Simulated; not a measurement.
# Bands of CsPbBr₃ along high-symmetry lines

CsPbBr₃, cubic, space group Pm3̄m (No. 221), a = 5.870 Å. The plot shows bands calculated with the PBE functional (a plane-wave cutoff of 420 eV and 4 × 4 × 4 k-points). Dots are the computed points. Zero is the top of the valence band.

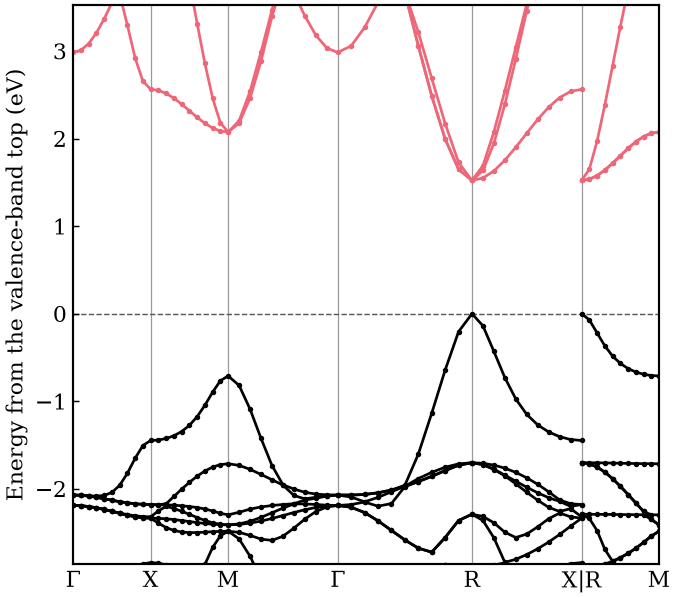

Both band edges lie at R on this path. The gap is 1.52 eV and direct on this path, to within 0.01 eV. PBE as a rule gives too small a gap, so the measured one is probably larger. The run leaves out spin–orbit coupling, which for Pb splits and shifts bands noticeably.

Measured cost: 7.4 s on 1 × NVIDIA H100 80GB HBM3 (shared by up to 3 runs) with 4 threads of AMD EPYC 7R13 (Zen 3), shared host (SCF and bands, PBE, CsPbBr3, 5 atoms, k-mesh 4×4×4, cutoff 420 eV).
